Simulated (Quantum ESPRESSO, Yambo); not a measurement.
# Excitons of GaN (P6_3mc): kernels and approximations, part 2 of 3

Aim: the absorption spectrum of GaN (P6_3mc) with electron-hole interaction, and what each part of the kernel does.

Quantum ESPRESSO 7.5 and Yambo 5.3.0; PBE and many-body steps on it, plane waves. Known limits of the many-body steps: not at the basis limit; no spin-orbit coupling; bindings not settled in the k mesh.

So far. Step 4 (Screening and self-energy, 6×6×4 mesh, 92 bands …): The gap on the mesh goes from 2.00 eV to 2.86 eV, a correction of +0.85 eV. Step 5 (Excitons): The lowest state lies at 2.527 eV, 0.329 eV under the direct gap.

The database entry behind the starting cell differs from later determinations by our own check (about 0.3 % short, ideal inner coordinate), so it need not match the best structure at ambient conditions.

## 6. Levels from G0W0

This step: Bethe-Salpeter equation on PBE with G0W0 levels, plane waves, norm-conserving pseudopotentials.

Input file bse4.in:

```
optics
bss
bse
em1s
dipoles
rim_cut
RandQpts= 1000000
RandGvec= 1 RL
Chimod= "HARTREE"
BSKmod= "SEX"
BSEmod= "resonant"
BSSmod= "d"
BSENGexx= 30 Ry
BSENGBlk= 6 Ry
% BSEQptR
 1 | 1 |
%
% BSEBands
 21 | 30 |
%
% BEnRange
 0 | 6 | eV
%
% BDmRange
 0.1 | 0.1 | eV
%
BEnSteps= 121
% BLongDir
 1 | 0 | 0 |
%
% BndsRnXs
 1 | 57 |
%
NGsBlkXs= 6 Ry
% LongDrXs
 1 | 1 | 1 |
%
KfnQPdb= "E < ./gw1/ndb.QP"
WRbsWF
```

The run is started by

```bash
$ OMP_NUM_THREADS=1 mpirun -n 4 yambo -F bse4.in -J bse4,bse3_W -C bse4 > bse4.log
```

Log:

```text
 Yambo, version 5.3.0

 [02] CORE Variables Setup
 =========================

  [... cell, symmetries and grids as in the set-up ...]

  [02.05] Energies & Occupations
  ==============================

  [X] === General ===
  [X] Electronic Temperature                        :  0.000000  0.000000 [eV K]
  [X] Bosonic    Temperature                        :  0.000000  0.000000 [eV K]
  [X] Finite Temperature mode                       : no
  [X] El. density                                   :  0.11494E+25 [cm-3]
  [X] Fermi Level                                   :  11.85610 [eV]

  [X] === Gaps and Widths ===
  [X] Conduction Band Min                           :  2.000871 [eV]
  [X] Valence Band Max                              :  0.000000 [eV]
  [X] Filled Bands                                  :  26
  [X] Empty Bands                                   :   27   92
  [X] Direct Gap                                    :  2.000871 [eV]
  [X] Direct Gap localized at k                     :  1
  [X] Indirect Gap                                  :  2.000871 [eV]
  [X] Indirect Gap between kpts                     :  1  1
  [X] Last valence band width                       :  2.707424 [eV]
  [X] 1st conduction band width                     :  4.527718 [eV]

 [03] Transferred momenta grid and indexing
 ==========================================

 IBZ Q-points                                      :  24
 BZ  Q-points                                      :  144

 K/Q-points units:
 rlu = crystal or reduced units; cc = cartesian coordinates; iku = interal k-units

 Q [ 1]         [rlu]:  0.000000  0.000000  0.000000
 Q [ 2]         [rlu]:  0.000000  0.000000  0.250000
 Q [ 3]         [rlu]:  0.000000  0.000000 -0.500000
[...]
[K+QP] === Gaps and Widths ===
  [K+QP] Conduction Band Min                        :  2.855646 [eV]
  [K+QP] Valence Band Max                           : -0.552805E-4 [eV]
  [K+QP] Filled Bands                               :  26
  [K+QP] Empty Bands                                :   27   92
  [K+QP] Direct Gap                                 :  2.855701 [eV]
  [K+QP] Direct Gap localized at k                  :  1
  [K+QP] Indirect Gap                               :  2.855701 [eV]
  [K+QP] Indirect Gap between kpts                  :  1  1
  [K+QP] Last valence band width                    :  3.149557 [eV]
  [K+QP] 1st conduction band width                  :  4.769505 [eV]

  [coarse-grid] Minimum Bare Gap        [ev]:  2.000871
  [coarse-grid] Minimum Gap Correction  [ev]:  0.854830

  Eqp @ K [ 1]
  -142.8906 -142.8905  -93.6312  -93.6312  -93.6310  -93.6308  -93.6308  -93.6296
  -16.83161 -15.91346 -14.32621 -14.30508 -14.30508 -14.24218 -14.24218 -14.05587
  -14.05587 -13.95393 -13.95393 -12.66699  -7.91868  -1.22019  -1.22009  -0.06141
[...]
Eqp @ K [ 2]
[...]
Eqp @ K [ 3]
[...]
Eqp @ K [ 8]
[...]
Eqp @ K [ 9]
[...]
[... 85 further rows ...]
   25.72562  26.01685  27.45744  28.10540  29.02033  29.69437  30.41144  32.54394
   32.89450  33.59833  34.64274  35.73751  36.32243  37.18753  38.05541  39.35750

 [06] Dipoles
 ============

  [06.01] Setup: observables and procedures
  =========================================

  [WARNING] [r,Vnl^pseudo] included in position and velocity dipoles.

  [WARNING] In case H contains other non local terms, these are neglected

 [07] Static Dielectric Matrix
 =============================

    [08.01.05.02] Main kernel loop
    ==============================

    [08.01.05.03] Wave-Function Phases
    ==================================

    [BSE] WF phases found       :  78.64583 [o/o]

   [08.01.06] BSE solver(s) @q1
   ============================

   [08.01.07] Diago Solver @q1
   ===========================

 [11] Game Over & Game summary
```

Hardware: 4 MPI ranks of Arm Neoverse V2, shared host.

Numbers from this step:

```
transitions in the window                                      : 3456
direct gap of the transition levels                            : 2.856 eV
lowest state                                                   : 2.528 eV
first strong exciton (over a fiftieth of the strongest listed) : 2.528 eV
binding of the lowest state below the direct gap               : 0.3280 eV
Coulomb term of one mesh cell                                  : 0.3713 eV
```

The binding is 0.88 times the screened Coulomb term of one mesh cell (0.37 eV), so it is not shown settled.

The lowest state lies at 2.528 eV, 0.328 eV under the direct gap.

The ε₂ has structure finer than the step of the table below, so its rows give means over 0.25 eV, whole bins alone (the curve runs from 0 to 6 eV). Peaks (eV: height): BSE 2.550: 5.78, 4.050: 5.52, 4.500: 4.75, 5.350: 7.78, 5.700: 5.76; no electron-hole interaction 2.850: 4.62, 4.400: 3.25, 4.850: 3.35, 5.700: 4.37.

Field along x; broadening 0.1 eV; transition window only. Limits: finite bands, cutoff and mesh; no spin-orbit coupling; exciton not shown settled in the k mesh. Table of ε₂ by photon energy; means over each step:

| photon energy (eV) | BSE | no electron-hole interaction |
| --- | --- | --- |
| 0.25 | 0.0405 | 0.0280 |
| 0.50 | 0.0462 | 0.0312 |
| 0.75 | 0.0537 | 0.0351 |
| 1.00 | 0.0640 | 0.0402 |
| 1.25 | 0.0794 | 0.0472 |
| 1.50 | 0.105 | 0.0572 |
| 1.75 | 0.154 | 0.0733 |
| 2.00 | 0.283 | 0.103 |
| 2.25 | 0.908 | 0.172 |
| 2.50 | 4.20 | 0.433 |
| 2.75 | 1.40 | 2.49 |
| 3.00 | 0.416 | 1.96 |
| 3.25 | 0.312 | 0.397 |
| 3.50 | 0.392 | 0.229 |
| 3.75 | 0.927 | 0.233 |
| 4.00 | 3.92 | 0.393 |
| 4.25 | 2.29 | 1.69 |
| 4.50 | 3.57 | 1.93 |
| 4.75 | 1.21 | 2.20 |
| 5.00 | 1.24 | 1.42 |
| 5.25 | 4.87 | 0.623 |
| 5.50 | 4.52 | 1.35 |
| 5.75 | 4.71 | 3.30 |

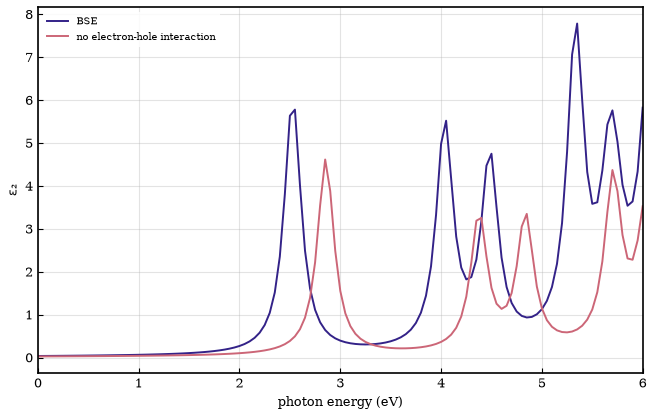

ε₂, plotted against photon energy.

The program warns that the window of bands cuts a degenerate level, which breaks the symmetry of states and spectrum.

## 7. Triplet (no exchange term)

This step: Bethe-Salpeter equation on PBE with a scissors shift, plane waves, norm-conserving pseudopotentials.

bse5.in, as its differences from bse4.in of step 6:

```diff
@@ -12,3 +12,3 @@
 BSSmod= "d"
-BSENGexx= 30 Ry
+BSENGexx= 1 RL
 BSENGBlk= 6 Ry
@@ -37,3 +37,5 @@
 %
-KfnQPdb= "E < ./gw1/ndb.QP"
+% KfnQP_E
+ 0.855 | 1.0 | 1.0 |
+%
 WRbsWF
```

The run is started by

```bash
$ OMP_NUM_THREADS=1 mpirun -n 4 yambo -F bse5.in -J bse5,bse3_W -C bse5 > bse5.log
```

Log:

```text
 Yambo, version 5.3.0

 [02] CORE Variables Setup
 =========================

  [... cell, symmetries and grids as in the set-up ...]

  [02.05] Energies & Occupations
  ==============================

  [X] === General ===
  [X] Electronic Temperature                        :  0.000000  0.000000 [eV K]
  [X] Bosonic    Temperature                        :  0.000000  0.000000 [eV K]
  [X] Finite Temperature mode                       : no
  [X] El. density                                   :  0.11494E+25 [cm-3]
  [X] Fermi Level                                   :  11.85610 [eV]

  [X] === Gaps and Widths ===
  [X] Conduction Band Min                           :  2.000871 [eV]
  [X] Valence Band Max                              :  0.000000 [eV]
  [X] Filled Bands                                  :  26
  [X] Empty Bands                                   :   27   92
  [X] Direct Gap                                    :  2.000871 [eV]
  [X] Direct Gap localized at k                     :  1
  [X] Indirect Gap                                  :  2.000871 [eV]
  [X] Indirect Gap between kpts                     :  1  1
  [X] Last valence band width                       :  2.707424 [eV]
  [X] 1st conduction band width                     :  4.527718 [eV]

 [03] Transferred momenta grid and indexing
 ==========================================

 IBZ Q-points                                      :  24
 BZ  Q-points                                      :  144

 K/Q-points units:
 rlu = crystal or reduced units; cc = cartesian coordinates; iku = interal k-units

 Q [ 1]         [rlu]:  0.000000  0.000000  0.000000
 Q [ 2]         [rlu]:  0.000000  0.000000  0.250000
 Q [ 3]         [rlu]:  0.000000  0.000000 -0.500000
[...]
[K+QP] === Gaps and Widths ===
  [K+QP] Conduction Band Min                        :  2.855871 [eV]
  [K+QP] Valence Band Max                           :  0.000000 [eV]
  [K+QP] Filled Bands                               :  26
  [K+QP] Empty Bands                                :   27   92
  [K+QP] Direct Gap                                 :  2.855871 [eV]
  [K+QP] Direct Gap localized at k                  :  1
  [K+QP] Indirect Gap                               :  2.855871 [eV]
  [K+QP] Indirect Gap between kpts                  :  1  1
  [K+QP] Last valence band width                    :  2.707424 [eV]
  [K+QP] 1st conduction band width                  :  4.527718 [eV]

  [coarse-grid] Minimum Bare Gap        [ev]:  2.000871
  [coarse-grid] Minimum Gap Correction  [ev]:  0.855000

  Eqp @ K [ 1]
  -142.0996 -142.0996  -92.8402  -92.8402  -92.8401  -92.8399  -92.8399  -92.8387
  -16.04067 -15.12252 -13.53527 -13.51413 -13.51413 -13.45123 -13.45123 -13.26492
  -13.26492 -13.16299 -13.16299 -11.87604  -7.12773  -1.05794  -1.05794  -0.06036
[...]
Eqp @ K [ 2]
[...]
Eqp @ K [ 3]
[...]
Eqp @ K [ 8]
[...]
Eqp @ K [ 9]
[...]
[... 85 further rows ...]
   25.06294  25.35417  26.79476  27.44272  28.35764  29.03168  29.74876  31.88126
   32.23182  32.93564  33.98005  35.07482  35.65975  36.52484  37.39272  38.69482

 [06] Dipoles
 ============

  [06.01] Setup: observables and procedures
  =========================================

  [WARNING] [r,Vnl^pseudo] included in position and velocity dipoles.

  [WARNING] In case H contains other non local terms, these are neglected

 [07] Static Dielectric Matrix
 =============================

    [08.01.05.02] Main kernel loop
    ==============================

    [08.01.05.03] Wave-Function Phases
    ==================================

    [BSE] WF phases found       :  78.64583 [o/o]

   [08.01.06] BSE solver(s) @q1
   ============================

   [08.01.07] Diago Solver @q1
   ===========================

 [11] Game Over & Game summary
```

The lowest triplet lies at 2.510 eV; without spin-orbit coupling triplets are dark, so no spectrum is read.

The program warns that the window of bands cuts a degenerate level, which breaks the symmetry of states and spectrum.

## 8. Field along z

Input file bse6.in:

```
optics
bss
bse
em1s
dipoles
rim_cut
RandQpts= 1000000
RandGvec= 1 RL
Chimod= "HARTREE"
BSKmod= "SEX"
BSEmod= "resonant"
BSSmod= "h"
BSENGexx= 30 Ry
BSENGBlk= 6 Ry
% BSEQptR
 1 | 1 |
%
% BSEBands
 21 | 31 |
%
% BEnRange
 0 | 8 | eV
%
% BDmRange
 0.1 | 0.1 | eV
%
BEnSteps= 161
% BLongDir
 0 | 0 | 1 |
%
% BndsRnXs
 1 | 57 |
%
NGsBlkXs= 6 Ry
% LongDrXs
 1 | 1 | 1 |
%
% KfnQP_E
 0.855 | 1.0 | 1.0 |
%
BSHayTrs= -0.02
```

The run is started by

```bash
$ OMP_NUM_THREADS=1 mpirun -n 4 yambo -F bse6.in -J bse6,bse3_W -C bse6 > bse6.log
```

Log:

```text
 Yambo, version 5.3.0

 [02] CORE Variables Setup
 =========================

  [... cell, symmetries and grids as in the set-up ...]

  [02.05] Energies & Occupations
  ==============================

  [X] === General ===
  [X] Electronic Temperature                        :  0.000000  0.000000 [eV K]
  [X] Bosonic    Temperature                        :  0.000000  0.000000 [eV K]
  [X] Finite Temperature mode                       : no
  [X] El. density                                   :  0.11494E+25 [cm-3]
[...]
============================

   [08.01.07] Haydock Solver in the optics basis @q1 using the hermitian scheme
   ============================================================================

   Accuracy (requested)      : -0.020000 [o/o]

   [WARNING] [EPS_extend] Possible inaccuracy in the EPS prolungation

   [WARNING] [EPS_extend] Possible inaccuracy in the EPS prolungation

   [WARNING] [EPS_extend] Possible inaccuracy in the EPS prolungation

[...]
[WARNING] [EPS_extend] Possible inaccuracy in the EPS prolungation

   [WARNING] [EPS_extend] Possible inaccuracy in the EPS prolungation
   Iterations                :   80

 [11] Game Over & Game summary
```

Numbers from this step:

```yaml
transitions_in_the_window: 4320
direct_gap_of_the_transition_levels: 2.856 eV
```

The ε₂ has structure finer than the step of the table below, so its rows give means over 0.5 eV, whole bins alone (the curve runs from 0 to 8 eV). Peaks (eV: height): BSE 2.60: 6.59, 4.30: 12.0, 5.20: 8.05, 6.10: 27.7, 7.25: 14.9; no electron-hole interaction 2.90: 4.90, 4.70: 7.05, 5.65: 6.10, 6.55: 9.44, 6.80: 12.4, 7.70: 11.2.

Field along z; broadening 0.1 eV; transition window only. Limits: finite bands, cutoff and mesh; no spin-orbit coupling; exciton not shown settled in the k mesh. Table of ε₂ by photon energy; means over each step:

| photon energy (eV) | BSE | no electron-hole interaction |
| --- | --- | --- |
| 0.5 | 0.0515 | 0.0340 |
| 1.0 | 0.0707 | 0.0435 |
| 1.5 | 0.113 | 0.0611 |
| 2.0 | 0.295 | 0.107 |
| 2.5 | 3.12 | 0.450 |
| 3.0 | 0.694 | 2.36 |
| 3.5 | 0.412 | 0.287 |
| 4.0 | 2.75 | 0.289 |
| 4.5 | 4.43 | 2.52 |
| 5.0 | 3.43 | 1.82 |
| 5.5 | 3.49 | 2.79 |
| 6.0 | 13.2 | 1.47 |
| 6.5 | 7.51 | 5.98 |
| 7.0 | 6.34 | 7.69 |
| 7.5 | 8.84 | 5.63 |

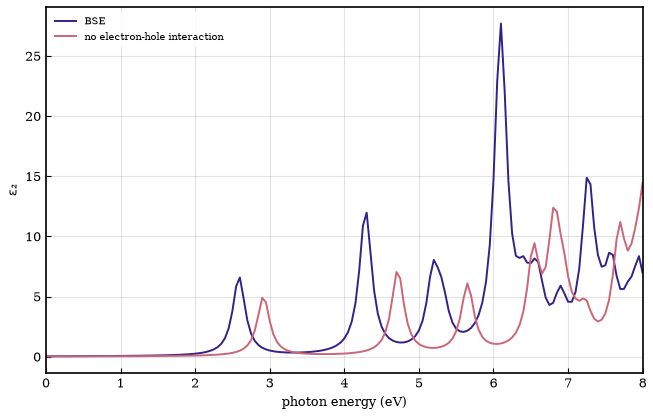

ε₂, plotted against photon energy.

The program warns that the window of bands cuts a degenerate level, which breaks the symmetry of states and spectrum.

## 9. Beyond Tamm-Dancoff

Input file bse7.in:

```
optics
bss
bse
em1s
dipoles
rim_cut
RandQpts= 1000000
RandGvec= 1 RL
Chimod= "HARTREE"
BSKmod= "SEX"
BSEmod= "coupling"
BSSmod= "d"
BSENGexx= 30 Ry
BSENGBlk= 6 Ry
% BSEQptR
 1 | 1 |
%
% BSEBands
 21 | 28 |
%
% BEnRange
 0 | 6 | eV
%
% BDmRange
 0.1 | 0.1 | eV
%
BEnSteps= 121
% BLongDir
 1 | 0 | 0 |
%
% BndsRnXs
 1 | 57 |
%
NGsBlkXs= 6 Ry
% LongDrXs
 1 | 1 | 1 |
%
% KfnQP_E
 0.855 | 1.0 | 1.0 |
%
WRbsWF
```

The run is started by

```bash
$ OMP_NUM_THREADS=1 mpirun -n 4 yambo -F bse7.in -J bse7,bse3_W -C bse7 > bse7.log
```

Log:

```text
 Yambo, version 5.3.0

 [02] CORE Variables Setup
 =========================

  [... cell, symmetries and grids as in the set-up ...]

  [02.05] Energies & Occupations
  ==============================

  [X] === General ===
  [X] Electronic Temperature                        :  0.000000  0.000000 [eV K]
  [X] Bosonic    Temperature                        :  0.000000  0.000000 [eV K]
  [X] Finite Temperature mode                       : no
  [X] El. density                                   :  0.11494E+25 [cm-3]
[...]
=========================================

  [WARNING] [r,Vnl^pseudo] included in position and velocity dipoles.

  [WARNING] In case H contains other non local terms, these are neglected

 [07] Static Dielectric Matrix
 =============================

    [08.01.05.02] Main kernel loop
    ==============================

    [08.01.05.03] Wave-Function Phases
    ==================================

    [BSE] WF phases found       :  78.12500 [o/o]

   [08.01.06] BSE solver(s) @q1
   ============================

   [08.01.07] Diago Solver @q1
   ===========================

   [WARNING] Parallel non-herm diag not yet implemented. Switching to LK

 [11] Game Over & Game summary
```

This step gave:

* transitions in the window: 1728
* direct gap of the transition levels: 2.856 eV
* lowest state: 2.526 eV
* first strong exciton (over a fiftieth of the strongest listed): 2.526 eV
* binding of the lowest state below the direct gap: 0.3298 eV
* Coulomb term of one mesh cell: 0.3713 eV

The binding is 0.89 times the screened Coulomb term of one mesh cell (0.37 eV), so it is not shown settled.

The lowest state lies at 2.526 eV, 0.330 eV under the direct gap.

The program warns that the window of bands cuts a degenerate level, which breaks the symmetry of states and spectrum.

## 10. Finite momentum (q 2)

bse8.in, as its differences from bse7.in of step 9:

```diff
@@ -10,3 +10,3 @@
 BSKmod= "SEX"
-BSEmod= "coupling"
+BSEmod= "resonant"
 BSSmod= "d"
@@ -15,6 +15,6 @@
 % BSEQptR
- 1 | 1 |
+ 2 | 2 |
 %
 % BSEBands
- 21 | 28 |
+ 21 | 29 |
 %
```

The run is started by

```bash
$ OMP_NUM_THREADS=1 mpirun -n 4 yambo -F bse8.in -J bse8,bse3_W -C bse8 > bse8.log
```

Log:

```text
 Yambo, version 5.3.0

 [02] CORE Variables Setup
 =========================

  [... cell, symmetries and grids as in the set-up ...]

  [02.05] Energies & Occupations
  ==============================

  [X] === General ===
  [X] Electronic Temperature                        :  0.000000  0.000000 [eV K]
  [X] Bosonic    Temperature                        :  0.000000  0.000000 [eV K]
  [X] Finite Temperature mode                       : no
  [X] El. density                                   :  0.11494E+25 [cm-3]
[...]
[06] Dipoles
 ============

  [06.01] Setup: observables and procedures
  =========================================

  [WARNING] [r,Vnl^pseudo] included in position and velocity dipoles.

  [WARNING] In case H contains other non local terms, these are neglected

 [07] Static Dielectric Matrix
 =============================

    [08.01.05.02] Main kernel loop
    ==============================

    [08.01.05.03] Wave-Function Phases
    ==================================

    [BSE] WF phases found       :  78.62654 [o/o]

   [08.01.06] BSE solver(s) @q2
   ============================

   [08.01.07] Diago Solver @q2
   ===========================

 [11] Game Over & Game summary
```

Numbers from this step:

```yaml
transitions_in_the_window: 2592
lowest_state: 2.688 eV
first_strong_exciton_over_a_fiftieth_of_the_strongest_listed: 3.769 eV
```

The lowest state lies at 2.688 eV.

The program warns that the window of bands cuts a degenerate level, which breaks the symmetry of states and spectrum.

## 11. Finite momentum (q 3)

bse9.in, as its differences from bse8.in of step 10:

```diff
@@ -15,3 +15,3 @@
 % BSEQptR
- 2 | 2 |
+ 3 | 3 |
 %
```

The run is started by

```bash
$ OMP_NUM_THREADS=1 mpirun -n 4 yambo -F bse9.in -J bse9,bse3_W -C bse9 > bse9.log
```

Log:

```text
 Yambo, version 5.3.0

 [02] CORE Variables Setup
 =========================

  [... cell, symmetries and grids as in the set-up ...]

  [02.05] Energies & Occupations
  ==============================

  [X] === General ===
  [X] Electronic Temperature                        :  0.000000  0.000000 [eV K]
  [X] Bosonic    Temperature                        :  0.000000  0.000000 [eV K]
  [X] Finite Temperature mode                       : no
  [X] El. density                                   :  0.11494E+25 [cm-3]
[...]
[06] Dipoles
 ============

  [06.01] Setup: observables and procedures
  =========================================

  [WARNING] [r,Vnl^pseudo] included in position and velocity dipoles.

  [WARNING] In case H contains other non local terms, these are neglected

 [07] Static Dielectric Matrix
 =============================

    [08.01.05.02] Main kernel loop
    ==============================

    [08.01.05.03] Wave-Function Phases
    ==================================

    [BSE] WF phases found       :  78.62654 [o/o]

   [08.01.06] BSE solver(s) @q3
   ============================

   [08.01.07] Diago Solver @q3
   ===========================

 [11] Game Over & Game summary
```

Numbers from this step:

```yaml
transitions_in_the_window: 2592
lowest_state: 3.066 eV
first_strong_exciton_over_a_fiftieth_of_the_strongest_listed: 4.910 eV
```

The lowest state lies at 3.066 eV.

The ε₂ has structure finer than the step of the table below, so its rows give means over 0.5 eV, whole bins alone (the curve runs from 0 to 6 eV). Peaks (eV: height): BSE 5.25: 3.10, 5.65: 1.32; no electron-hole interaction 5.65: 2.44.

Longitudinal response along q; broadening 0.1 eV; transition window only; momentum transfer q number 3. Limits: finite bands, cutoff and mesh; no spin-orbit coupling; exciton not shown settled in the k mesh. The ε₂ by photon energy; means over each step:

| photon energy (eV) | BSE | no electron-hole interaction |
| --- | --- | --- |
| 0.5 | 0.0129 | 0.0106 |
| 1.0 | 0.0150 | 0.0121 |
| 1.5 | 0.0177 | 0.0141 |
| 2.0 | 0.0213 | 0.0166 |
| 2.5 | 0.0264 | 0.0199 |
| 3.0 | 0.0340 | 0.0246 |
| 3.5 | 0.0463 | 0.0316 |
| 4.0 | 0.0709 | 0.0431 |
| 4.5 | 0.154 | 0.0672 |
| 5.0 | 1.13 | 0.177 |
| 5.5 | 1.46 | 1.26 |

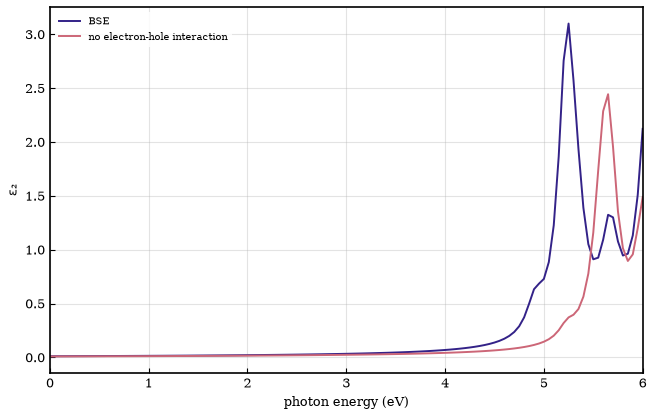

ε₂ against photon energy.

The program warns that the window of bands cuts a degenerate level, which breaks the symmetry of states and spectrum.

(Part 2 of 3 ends here.)

[Paths, hosts, dates, memory and timing lines, banners, echoed tables and standing remarks are left out of the program output.]

[Logs are printed without paths, hosts, clocks, repeated set-up lines and the standing remarks that a program may print on its own settings, such as how far it seeks lower states.]

[Runs of the session that timed out or met a known fault of the program may be left out.]

[Hosts, paths, dates, database ids (printed as entryN), source tags and the programs' standing remarks are cut or masked in the printed files.]
